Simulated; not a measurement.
# Cd_Ra in RaF2 (Fm-3m), charge 0, part 2 of 2

One charge state (0) of a substitutional impurity in RaF2 (Fm-3m), run in a cell of 48 host atoms with 1 Ra taken out and 1 Cd put in.

Plane-wave PAW DFT, PBEsol; relaxation and single points of a defect supercell.

So far: Starting point; Relaxation, PBEsol.

## 3. Single point

Level of this step: plane-wave PAW DFT, PBEsol; single point of a neutral defect supercell on the structure relaxed with PBEsol.

The relaxed structure is kept and the sampling changed to a 2×2×2 shifted mesh. This run also reports how far each state near the gap is spread.

The sampling is now a 2×2×2 shifted mesh.

q0.point/input.yaml reads:

```yaml
crystal:
  checkpoint: "../q0.relax.run"
  host: checkpoint
basis:
  ecutwfc: 420
  xc_grid: 2
hamiltonian:
  xc: pbesol
kpoints:
  mp_grid: { grid: [2, 2, 2], shift: [0.5, 0.5, 0.5] }
scf:
  occupations: { method: fermi_dirac, width: 0.01 }
  max_iter: 80
output:
  forces: true
  eigenvalues: true
  charged_corrections:
    epsilon: 2.45
    static_epsilon: 8.44
    defect_position: [0.75, 0.75, 0.5]
  eigenstates: { localisation: true }
  populations: true
  band_densities: [{ bands: [v1, v1] }, { bands: [c1, c1] }]
  write_density: true
  write_potential: true
  volumetric_format: npy
checkpoint:
  read: "../q0.relax.run"
  write: "../q0.point.run"
  compress: false
  write_wavefunctions: false
  write_every: 100000
```

Run with:

```sh
$ dft run input.yaml --threads 4 --pin off --max-ram 7536MiB --backend cpu --events-out ev --progress --plain --runs-dir out
```

Numbers of over 12 decimals in the logs are rounded to 6 here.

Log:

```text
[...]
crystal.checkpoint: the structure is that of <dir>, a `relax` run, at its step 11: its result, under pbesol at a charge of 0 e; 48 atoms read, 0 with a starting moment; crystal.structure_sha256 for this input is
[...]
Crystal: 48 atoms, lattice volume = 1014.814 Å³
Basis set: ecut = 420 eV, 19861 PW (Γ), exchange–correlation on 180×180×180 points (8 copies of the dense FFT grid, shifted against one another)
Bands: 327, of which v1, the nominal top of the filled ones, is band 272 counted from 1 (271 counted from 0)
Symmetry: 1 space group operations
[...]
k-points: 4 of 8 (time reversal used)
[...]
Stability of the state it starts from, as read at its close in the unpolarized treatment: not read negative (Ritz values of 1 − χ₀K, real part plus size of imaginary part, from 0.99 to 1.1, by its mixing steps under no symmetry)
[...]
iter 1 solved again at ethr=2.13e-7 eV; its pass at ethr=3.10e-3 eV (dr2=1.16e-3 eV) is discarded
[...]
SCF iter   4: F=-261665.401792 eV  HF=-261665.401792 eV  |F-HF|=9.13e-8  |Δ(HF+E_count)|=   7.18e-7  Δρ=8.36e-7  dr2=9.36e-9  ethr=1.84e-11  ⟨swp⟩=16.0  Hψ=10075  notcnv=0
SCF 1 converged in 4 iterations: F = -261665.401792 eV  dr2 = 9.36e-9
[...]
SCF converged after 4 iterations
Free energy (F): -261665.401792 eV
[...]
Internal energy: -261665.401792 eV  (E = F + TS)
E sigma→0 (E₀):  -261665.401792 eV
Fermi energy:    7.462973 eV
[...]
--- Forces (eV/Å), atoms counted from 1 ---
  atom   1  Ra    -0.00120908    -0.00077028     0.00111882
  atom   2  Ra    -0.00069648     0.00418846    -0.00281642
  [... 1 atom left out ...]
  atom   4  Ra    -0.00272255    -0.00573049     0.00370136
  [... 11 atoms left out ...]
  atom  16  Cd     0.00298061     0.00019075    -0.00059400
  atom  17  F      0.00614572     0.00538258     0.00676611
  [... 10 atoms left out ...]
  atom  28  F      0.00327303    -0.00509654    -0.00506336
  [... 2 atoms left out ...]
  atom  31  F     -0.00697699     0.00388442    -0.00585029
  atom  32  F     -0.00518034    -0.00342698     0.00283283
  [... 3 atoms left out ...]
  atom  36  F      0.00411412    -0.00407657    -0.00567068
  [... 6 atoms left out ...]
  atom  43  F      0.00098473     0.00036758     0.00336421
  [... 1 atom left out ...]
  atom  45  F     -0.00184077     0.00007425    -0.00303322
  [... 2 atoms left out ...]
  atom  48  F     -0.00162751    -0.00015152     0.00160557
  max |Σ_I F_I| component: 7.18e-6 eV/Å
--- Band table (eV) ---
[...]
[... further k-points left out ...]
--- Löwdin populations: 48 sites ---
  site symbol       q [e]
     0     Ra     18.2136
     1     Ra     18.2131
  [... 1 atom left out ...]
     3     Ra     18.2132
  [... 11 atoms left out ...]
    15     Cd     18.4703
    16      F      7.7463
  [... 10 atoms left out ...]
    27      F      7.7449
  [... 2 atoms left out ...]
    30      F      7.7463
    31      F      7.7436
  [... 3 atoms left out ...]
    35      F      7.7714
  [... 6 atoms left out ...]
    42      F      7.7805
  [... 1 atom left out ...]
    44      F      7.7812
  [... 2 atoms left out ...]
    47      F      7.7678
  spilling = 0.006343 (of n_electrons = 544.000000)
--- Band densities, each state counted as filled ---
  window                                       electrons  max residual (eV)  cut levels
  bands: [v1, v1]                               2.000000             2.9e-9           0
  bands: [c1, c1]                               2.000000             3.2e-4           0
```

Elapsed: 1.9 min, on 4 threads of Arm Neoverse V2, shared host; peak memory 6.1 GiB.

Under PBEsol at a 2×2×2 shifted mesh the largest force component on this structure is 0.01 eV/Å.

From eigenstates.tsv, first k-point; energies on the run's zero. The participation number counts the atoms that a state is spread over, of 48; bands count from 0.

| spin | band | energy (eV) | occupation | participation | largest share on | share |
| --- | --- | --- | --- | --- | --- | --- |
| both | 266 | 4.644 | 2.00 | 11.7 | F43 | 0.20 |
| both | 267 | 4.645 | 2.00 | 8.9 | F45 | 0.28 |
| both | 268 | 4.673 | 2.00 | 8.8 | F45 | 0.22 |
| both | 269 | 4.691 | 2.00 | 7.9 | F45 | 0.23 |
| both | 270 | 4.716 | 2.00 | 9.3 | F43 | 0.21 |
| both | 271 | 4.725 | 2.00 | 10.6 | F48 | 0.19 |
| both | 272 | 10.266 | 0.00 | 5.4 | Cd16 | 0.39 |
| both | 273 | 11.771 | 0.00 | 32.9 | F47 | 0.06 |
| both | 274 | 11.803 | 0.00 | 37.7 | F40 | 0.05 |
| both | 275 | 11.834 | 0.00 | 35.4 | F46 | 0.05 |
| both | 276 | 12.126 | 0.00 | 42.3 | Ra12 | 0.04 |

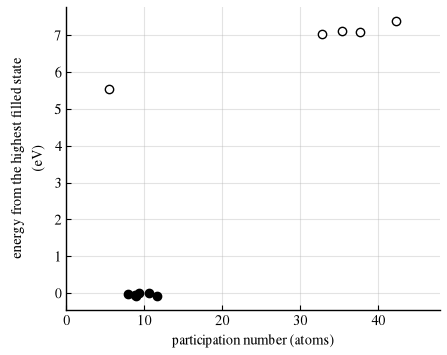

States next to the filling edge at the first k-point: energy against spread. Filled marks are occupied, open marks empty.

Under PBEsol at the first k-point of a 2×2×2 shifted mesh, the highest filled state is spread over 11 of 48 atoms, and the lowest empty one, 5.54 eV above it, is spread over 5 of 48 atoms.

Löwdin populations of the atoms near the centre, and their excess over far atoms of the same element, which can also hold differences between inequivalent host sites (the log counts sites from 0):

| atom | distance from the centre (Å) | electrons | excess |
| --- | --- | --- | --- |
| Cd16 | 0.11 | 18.470 | - |
| F32 | 2.22 | 7.744 | -0.040 |
| F28 | 2.25 | 7.745 | -0.038 |
| F17 | 2.34 | 7.746 | -0.037 |
| F31 | 2.35 | 7.746 | -0.037 |
| F48 | 2.66 | 7.768 | -0.016 |
| F36 | 2.72 | 7.771 | -0.012 |
| F43 | 2.89 | 7.781 | -0.003 |

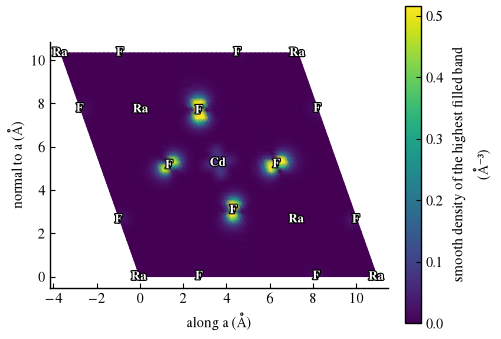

Smooth density of the highest filled band in the ac plane at fractional y = 0.750, through the centre, with atoms of Ra and Cd and F within 0.45 Å of it.

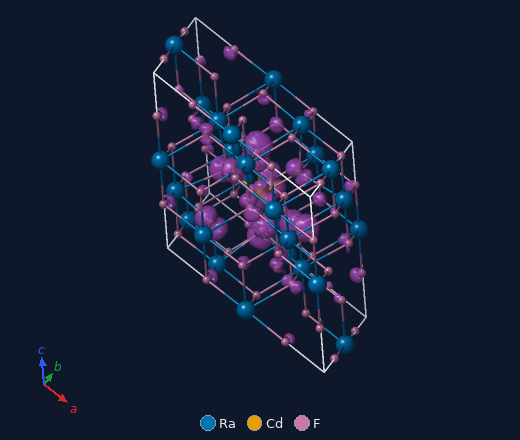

Surface of smooth density of the highest filled band = 0.015 Å⁻³, which holds about 70 % of the integral of its size.

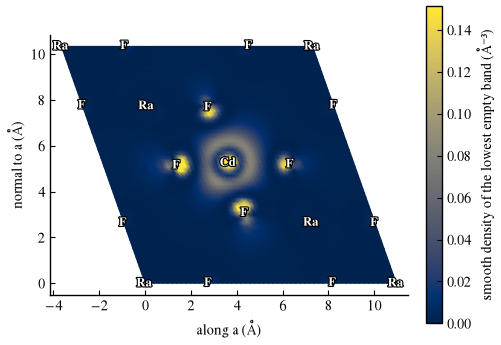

Smooth density of the lowest empty band in the ac plane at fractional y = 0.750, through the centre, with atoms of Ra and Cd and F within 0.45 Å of it.

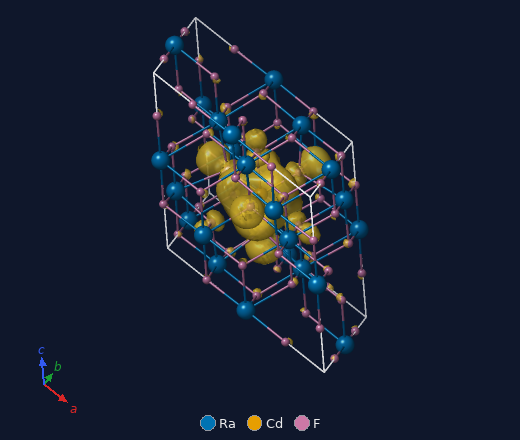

Surface of smooth density of the lowest empty band = 0.0044 Å⁻³, which holds about 70 % of the integral of its size.

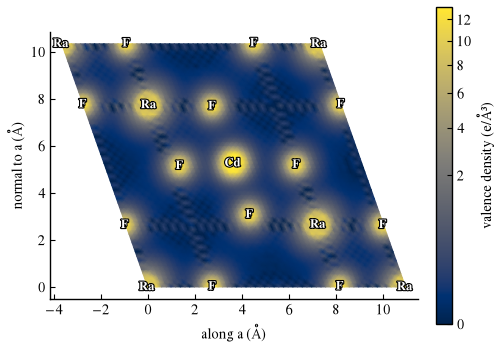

Valence density in the ac plane at fractional y = 0.750, through the centre, with atoms of Ra and Cd and F within 0.45 Å of it. It is the smooth field of the valence electrons, not physical close to the nuclei. The colour scale is stretched toward low values.

## 4. Another attempt

The same state is set up once more, with less care.

q0.try2/input.yaml reads:

```yaml
crystal:
  lattice:
    - [-6.33056001, 6.33056001, 6.33056001]
    - [6.33056001, -6.33056001, 6.33056001]
    - [6.33056001, 6.33056001, -6.33056001]
  atoms:
    - { symbol: Ra, position: [-0.00407493, -0.00489421, -0.00525718] }
    - { symbol: Ra, position: [-0.00335973, 0.24589425, 0.74640918] }
[... 1 atom line left out ...]
    - { symbol: Ra, position: [-0.00147259, 0.74952249, 0.25658958] }
[... 7 atom lines left out ...]
    - { symbol: Ra, position: [0.50629207, 0.74951667, 0.7482811] }
    - { symbol: Ra, position: [0.75029238, -0.0014251, 0.25572994] }
[... 2 atom lines left out ...]
    - { symbol: Cd, position: [0.75703177, 0.74893926, 0.50880263] }
    - { symbol: F, position: [-0.03712255, -0.0361147, 0.7121407] }
[... 10 atom lines left out ...]
    - { symbol: F, position: [0.54456109, 0.74977412, 0.49816149] }
[... 2 atom lines left out ...]
    - { symbol: F, position: [0.74873661, 0.53464974, 0.49800844] }
    - { symbol: F, position: [0.74883334, 0.74978566, 0.29731418] }
[... 3 atom lines left out ...]
    - { symbol: F, position: [-0.00133315, 0.74937905, 0.50275087] }
[... 6 atom lines left out ...]
    - { symbol: F, position: [0.48758186, 0.48518318, 0.23792059] }
[... 1 atom line left out ...]
    - { symbol: F, position: [0.75181748, 0.01524301, 0.50207697] }
[... 2 atom lines left out ...]
    - { symbol: F, position: [0.75247291, 0.74933672, 0.74346806] }
  host:
    repeats: [1, 1, 1]
    atoms:
      - { symbol: Ra, position: [0.0, 0.0, 0.0] }
      - { symbol: Ra, position: [0.0, 0.25, 0.75] }
      # ... 46 more atoms of the perfect host
basis:
  ecutwfc: 420
  xc_grid: 2
hamiltonian:
  XC: pbesol
kpoints:
  mp_grid: { grid: [1, 1, 1], shift: [0.25, 0.25, 0.25] }
scf:
  occupations: { method: fixed }
  max_iter: 75
output:
  forces: true
  eigenvalues: true
  charged_corrections:
    epsilon: 2.45
    static_epsilon: 8.44
    defect_position: [0.75, 0.75, 0.5]
```

Log:

```text
Error: YAML parse error: error: line 110 column 3: unknown field `XC`, expected one of xc, dispersion, noncollinear_xc, pseudopotentials, hubbard, deformation_potential_offset, integrals
   --> <input>:110:3
    |
108 |   xc_grid: 2
109 | hamiltonian:
110 |   XC: pbesol
    |   ^ unknown field `XC`, expected one of xc, dispersion, noncollinear_xc, pseudopotentials, hubbard, deformation_potential_offset, integrals
111 | kpoints:
112 |   mp_grid: { grid: [1, 1, 1], shift: [0.25, 0.25, 0.25] }
    |
```

Wall time 0.02 s (4 threads); peak memory 0.022 GiB.

The input was rejected at the start.

The program's message: “Error: YAML parse error: error: line 110 column 3: unknown field `XC`, expected one of xc, dispersion, noncollinear_xc, pseudopotentials, hubbard, deformation_potential_offset, integrals”

A key was misspelt on purpose.

What was changed: hamiltonian.xc = "XC" (was "xc").

From the caveats of place-levels on the PBEsol run of this state at a 2×2×2 shifted mesh, each cut to its opening words:

- charge 0: its alignment with the host at atomic sites is doubtful: the cell is too small to show whether the defect's potential has decayed: take a larger one

## 5. Summary of results

- charge: 0
- total moment: none, the run has no spin polarisation
- energy gained in the first finished relaxation of this state as set up: 1.41 eV, from the randomly displaced start
- largest displacement from the ideal sites: 0.52 Å
- neighbours of Cd16: F 2.28, F 2.28, F 2.29, F 2.30, F 2.59, F 2.67 Å
- move of Cd16 off its site: 0.10 Å
- highest filled state at the first k-point: spread over 11 of 48 atoms
- lowest empty state at the first k-point: 5.54 eV above it, spread over 5 of 48 atoms

In words: At charge 0 the cell relaxes by 1.41 eV from its start (a figure that depends in part on that start) in its first finished relaxation; after the last one (PBEsol) atoms stand up to 0.52 Å from the ideal sites; at the first k-point the highest filled state is spread over 11 of 48 atoms and the lowest empty one lies 5.54 eV above it. place-levels (PBEsol) holds charge 0 at 0 μB, and puts (+1/0) at 0.03 eV and (0/−1) at 4.79 eV above the valence top, with a gap of 6.00 eV. The energy fell by 1.408 eV from the randomly displaced start; against the sites as typed, F32 ends farthest off, by 0.52 Å, once the mean shift is taken out. What this leaves open: PBEsol makes the gap too small and tends to spread out bound carriers; spin–orbit coupling, which can matter with heavy atoms, is left out.

[Logs are printed without paths, hosts, clocks, repeated set-up lines and the standing remarks that a program may print on its own settings, such as how far it seeks lower states.]

[Hosts, paths, dates, database ids (printed as entryN), source tags and the programs' standing remarks are cut or masked in the printed files.]

[A defect's name tells the site on which it was built; relaxed atoms can leave that site.]

[For some hosts the program warned that the k-mesh of the response run may be too coarse for force constants and the static dielectric constant; such warnings are not shown here.]
